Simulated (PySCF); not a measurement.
# CdSi (triplet): the SCF solver's settings

Do solver options change the result for CdSi (triplet), or only the number of cycles?

Computed with PySCF 2.14.0. Level: method and basis as typed in the scripts.

4 further runs of the same task are left out: 1 for a known fault of the program, 3 that didn't finish.

## 1. Starting geometry

CdSi (triplet): 2 atoms, charge 0, spin multiplicity 3.

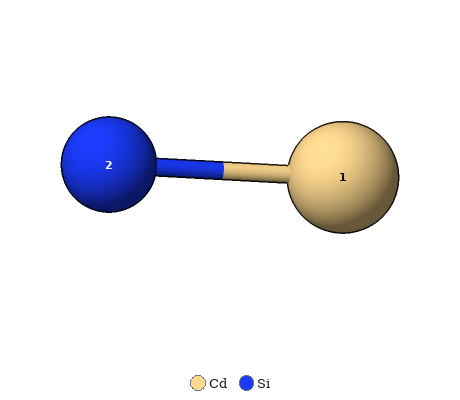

As it starts; cadmium orange, silicon blue; atoms are numbered from 1 in the order of the file.

## 2. The run that the others are compared with

input.py

```python
from pyscf import gto, dft

mol = gto.M(
    atom='Cd 0 0 0; Si 0 0 2.515',
    basis='def2-svpd',
    ecp={'Cd': 'def2-svpd'},
    charge=0,
    spin=2,
    verbose=4,
)
mf = dft.UKS(mol, xc='r2scan')
mf.kernel()
mf.dip_moment()
print('orbital energies (hartree):', [e[max(0, n-3):n+3].round(4) for e, n in zip(mf.mo_energy, mol.nelec)])
```

Run with:

```bash
> OMP_NUM_THREADS=1 python input.py
```

The log of this run is left out.

Base result: E(SCF) = -457.074662 Eh, 13 cycles, ⟨S²⟩ = 2.018, μ = 2.50 D.

The bond length is a typed value, not an optimised one. The triplet is typed in the script; nothing here shows that it is the ground state.

## 3. Damping 0.5

Variant 1 changes damping: none → 0.5.

Changes to input.py since step 2:

```diff
@@ -11,2 +11,4 @@
 mf = dft.UKS(mol, xc='r2scan')
+mf.damp = 0.5
+mf.diis_start_cycle = 8
 mf.kernel()
```

Run with:

```bash
> OMP_NUM_THREADS=1 python input.py
```

The program printed:

```text
PySCF version 2.14.0

[INPUT] verbose = 4
[INPUT] num. atoms = 2
[INPUT] num. electrons = 34
[INPUT] charge = 0
[INPUT] spin (= nelec alpha-beta = 2S) = 2
[INPUT] symmetry False subgroup None
[INPUT] Mole.unit = angstrom
[INPUT] Symbol           X                Y                Z      unit          X                Y                Z       unit  Magmom
[INPUT]  1 Cd     0.000000000000   0.000000000000   0.000000000000 AA    0.000000000000   0.000000000000   0.000000000000 Bohr   0.0
[INPUT]  2 Si     0.000000000000   0.000000000000   2.515000000000 AA    0.000000000000   0.000000000000   4.752661203281 Bohr   0.0

nuclear repulsion = 58.9143614543141
number of shells = 22
number of NR pGTOs = 102
number of NR cGTOs = 58
basis = def2-svpd
ecp = {'Cd': 'def2-svpd'}

******** <class 'pyscf.dft.uks.UKS'> ********
method = UKS
initial guess = minao
damping factor = 0.5
level_shift factor = 0
DIIS = <class 'pyscf.scf.diis.CDIIS'>
diis_start_cycle = 8
diis_space = 8
diis_damp = 0
SCF conv_tol = 1e-09
SCF conv_tol_grad = None
SCF max_cycles = 50
direct_scf = True
direct_scf_tol = 1e-13
number electrons alpha = 18  beta = 16
XC library pyscf.dft.libxc version 7.0.0
    S. Lehtola, C. Steigemann, M. J.T. Oliveira, and M. A.L. Marques.,  SoftwareX 7, 1–5 (2018)
XC functionals = r2scan
    J. W. Furness, A. D. Kaplan, J. Ning, J. P. Perdew, and J. Sun.,  J. Phys. Chem. Lett. 11, 8208-8215 (2020)
    J. W. Furness, A. D. Kaplan, J. Ning, J. P. Perdew, and J. Sun.,  J. Phys. Chem. Lett. 11, 9248-9248 (2020)
    J. W. Furness, A. D. Kaplan, J. Ning, J. P. Perdew, and J. Sun.,  J. Phys. Chem. Lett. 11, 8208-8215 (2020)
    J. W. Furness, A. D. Kaplan, J. Ning, J. P. Perdew, and J. Sun.,  J. Phys. Chem. Lett. 11, 9248-9248 (2020)
radial grids:
    Treutler-Ahlrichs [JCP 102, 346 (1995); DOI:10.1063/1.469408] (M4) radial grids

becke partition: Becke, JCP 88, 2547 (1988); DOI:10.1063/1.454033
pruning grids: <function nwchem_prune>
grids dens level: 3
symmetrized grids: False
atomic radii adjust function: <function treutler_atomic_radii_adjust>
small_rho_cutoff = 0
Set gradient conv threshold to 3.16228e-05
tot grids = 41576
init E= -443.061473620628
[... the frontier-level lines of each cycle are left out ...]

cycle= 1 E= -454.730105670994  delta_E= -11.7  |g|=  1.7  |ddm|= 4.08
cycle= 2 E= -456.437990834099  delta_E= -1.71  |g|= 0.753  |ddm|= 4.51
cycle= 3 E= -456.756037113276  delta_E= -0.318  |g|= 0.576  |ddm|= 2.32
cycle= 4 E= -456.864502761681  delta_E= -0.108  |g|= 0.459  |ddm|=  1.8
cycle= 5 E= -456.929201861229  delta_E= -0.0647  |g|= 0.388  |ddm|= 1.51
cycle= 6 E= -456.971881843632  delta_E= -0.0427  |g|= 0.324  |ddm|= 1.26
cycle= 7 E= -457.001215744164  delta_E= -0.0293  |g|= 0.278  |ddm|= 1.09
cycle= 8 E= -456.716182728076  delta_E= 0.285  |g|= 0.626  |ddm|= 1.58
cycle= 9 E= -455.035284323234  delta_E= 1.68  |g|= 1.34  |ddm|= 2.79
cycle= 10 E= -457.066617356327  delta_E= -2.03  |g|= 0.0989  |ddm|= 2.08
cycle= 11 E= -457.070869981336  delta_E= -0.00425  |g|= 0.0841  |ddm|= 0.262
cycle= 12 E= -457.074171925075  delta_E= -0.0033  |g|= 0.0208  |ddm|= 0.095
cycle= 13 E= -457.074608575465  delta_E= -0.000437  |g|= 0.00657  |ddm|= 0.0568
cycle= 14 E= -457.074654788082  delta_E= -4.62e-05  |g|= 0.000867  |ddm|= 0.0125
cycle= 15 E= -457.074659232096  delta_E= -4.44e-06  |g|= 0.000593  |ddm|= 0.00644
cycle= 16 E= -457.074661032172  delta_E= -1.8e-06  |g|= 0.000324  |ddm|= 0.00391
cycle= 17 E= -457.074662119272  delta_E= -1.09e-06  |g|= 0.000245  |ddm|= 0.00443
cycle= 18 E= -457.074662402921  delta_E= -2.84e-07  |g|= 2.56e-05  |ddm|= 0.0027
cycle= 19 E= -457.074662407309  delta_E= -4.39e-09  |g|= 4.46e-06  |ddm|= 0.000383
cycle= 20 E= -457.074662407336  delta_E= -2.73e-11  |g|= 1.53e-06  |ddm|= 2.11e-05
Extra cycle  E= -457.07466240733  delta_E= 6.03e-12  |g|= 2.89e-06  |ddm|= 8.16e-06
converged SCF energy = -457.07466240733  <S^2> = 2.0178917  2S+1 = 3.0119042
Dipole moment(X, Y, Z, Debye):  0.00000, -0.00000, -2.49523
orbital energies (hartree): [array([-0.2465, -0.1706, -0.1706, -0.126 , -0.0325, -0.0325]), array([-0.4817, -0.3586, -0.2319, -0.1168, -0.0899, -0.0899])]
```

It took 6.1 s on 1 thread of Intel Xeon 6975P-C, shared host.

Result: E(SCF) = -457.074662 Eh (no change), 20 cycles, ⟨S²⟩ = 2.018, μ = 2.50 D.

The script also starts DIIS later, which adds to the count of cycles.

## 4. Initial guess 1e

Variant 2 changes initial guess: minao → 1e.

Changes to input.py since step 2:

```diff
@@ -11,2 +11,3 @@
 mf = dft.UKS(mol, xc='r2scan')
+mf.init_guess = '1e'
 mf.kernel()
```

Run with:

```bash
> OMP_NUM_THREADS=1 python input.py
```

The program printed:

```text
PySCF version 2.14.0

[INPUT] verbose = 4
[INPUT] num. atoms = 2
[INPUT] num. electrons = 34
[INPUT] charge = 0
[INPUT] spin (= nelec alpha-beta = 2S) = 2
[INPUT] symmetry False subgroup None
[INPUT] Mole.unit = angstrom
[INPUT] Symbol           X                Y                Z      unit          X                Y                Z       unit  Magmom
[INPUT]  1 Cd     0.000000000000   0.000000000000   0.000000000000 AA    0.000000000000   0.000000000000   0.000000000000 Bohr   0.0
[INPUT]  2 Si     0.000000000000   0.000000000000   2.515000000000 AA    0.000000000000   0.000000000000   4.752661203281 Bohr   0.0

nuclear repulsion = 58.9143614543141
number of shells = 22
number of NR pGTOs = 102
number of NR cGTOs = 58
basis = def2-svpd
ecp = {'Cd': 'def2-svpd'}

******** <class 'pyscf.dft.uks.UKS'> ********
method = UKS
initial guess = 1e
damping factor = 0
level_shift factor = 0
DIIS = <class 'pyscf.scf.diis.CDIIS'>
diis_start_cycle = 1
diis_space = 8
diis_damp = 0
SCF conv_tol = 1e-09
SCF conv_tol_grad = None
SCF max_cycles = 50
direct_scf = True
direct_scf_tol = 1e-13
number electrons alpha = 18  beta = 16
XC library pyscf.dft.libxc version 7.0.0
    S. Lehtola, C. Steigemann, M. J.T. Oliveira, and M. A.L. Marques.,  SoftwareX 7, 1–5 (2018)
XC functionals = r2scan
    J. W. Furness, A. D. Kaplan, J. Ning, J. P. Perdew, and J. Sun.,  J. Phys. Chem. Lett. 11, 8208-8215 (2020)
    J. W. Furness, A. D. Kaplan, J. Ning, J. P. Perdew, and J. Sun.,  J. Phys. Chem. Lett. 11, 9248-9248 (2020)
    J. W. Furness, A. D. Kaplan, J. Ning, J. P. Perdew, and J. Sun.,  J. Phys. Chem. Lett. 11, 8208-8215 (2020)
    J. W. Furness, A. D. Kaplan, J. Ning, J. P. Perdew, and J. Sun.,  J. Phys. Chem. Lett. 11, 9248-9248 (2020)
radial grids:
    Treutler-Ahlrichs [JCP 102, 346 (1995); DOI:10.1063/1.469408] (M4) radial grids

becke partition: Becke, JCP 88, 2547 (1988); DOI:10.1063/1.454033
pruning grids: <function nwchem_prune>
grids dens level: 3
symmetrized grids: False
atomic radii adjust function: <function treutler_atomic_radii_adjust>
small_rho_cutoff = 0
Set gradient conv threshold to 3.16228e-05
Initial guess from hcore.
[... the frontier-level lines of each cycle are left out ...]

tot grids = 41576
init E= -428.046857792346

cycle= 1 E= -332.818490164861  delta_E= 95.2  |g|= 6.55  |ddm|= 29.1

cycle= 2 E= -277.154896028971  delta_E= 55.7  |g|= 4.76  |ddm|= 29.4

cycle= 3 E= -373.133127320796  delta_E=  -96  |g|= 6.78  |ddm|= 27.9

cycle= 4 E= -406.236160458429  delta_E= -33.1  |g|= 5.76  |ddm|= 3.54
cycle= 5 E= -406.217178459631  delta_E= 0.019  |g|= 5.79  |ddm|= 1.13
cycle= 6 E= -404.377158399202  delta_E= 1.84  |g|= 5.89  |ddm|= 0.933
cycle= 7 E= -404.374978139549  delta_E= 0.00218  |g|= 5.89  |ddm|= 0.00315

cycle= 8 E= -424.807845594529  delta_E= -20.4  |g|= 4.52  |ddm|= 24.5
cycle= 9 E= -447.867901500016  delta_E= -23.1  |g|= 3.55  |ddm|=   25

cycle= 10 E= -414.734484065916  delta_E= 33.1  |g|= 5.56  |ddm|= 10.1

[... 6 lines of further cycles left out ...]
cycle= 17 E= -457.068141750579  delta_E= -0.138  |g|= 0.126  |ddm|= 0.773
cycle= 18 E= -457.073774212474  delta_E= -0.00563  |g|= 0.0287  |ddm|= 0.132
cycle= 19 E= -457.074627298664  delta_E= -0.000853  |g|= 0.00449  |ddm|= 0.0593
cycle= 20 E= -457.07465075509  delta_E= -2.35e-05  |g|= 0.00273  |ddm|= 0.0174
cycle= 21 E= -457.074659914681  delta_E= -9.16e-06  |g|= 0.000532  |ddm|= 0.00788
cycle= 22 E= -457.074661271805  delta_E= -1.36e-06  |g|= 0.000274  |ddm|= 0.00318
cycle= 23 E= -457.074662199085  delta_E= -9.27e-07  |g|= 0.000206  |ddm|= 0.00403
cycle= 24 E= -457.074662398933  delta_E= -2e-07  |g|= 7.25e-05  |ddm|= 0.00238
cycle= 25 E= -457.074662407178  delta_E= -8.25e-09  |g|= 1.01e-05  |ddm|= 0.000419
cycle= 26 E= -457.074662407333  delta_E= -1.54e-10  |g|= 1.59e-06  |ddm|= 3.34e-05
Extra cycle  E= -457.074662407332  delta_E= 4.55e-13  |g|= 2.24e-06  |ddm|= 8.43e-06
converged SCF energy = -457.074662407332  <S^2> = 2.0178926  2S+1 = 3.0119047
Dipole moment(X, Y, Z, Debye): -0.00000, -0.00000, -2.49522
orbital energies (hartree): [array([-0.2465, -0.1706, -0.1706, -0.126 , -0.0325, -0.0325]), array([-0.4817, -0.3586, -0.2319, -0.1168, -0.0899, -0.0899])]
```

Run time: 7.5 s. Hardware: 1 thread of Intel Xeon 6975P-C, shared host.

This run: E(SCF) = -457.074662 Eh (no change), 26 cycles, ⟨S²⟩ = 2.018, μ = 2.50 D.

[end of part 1 of 2]
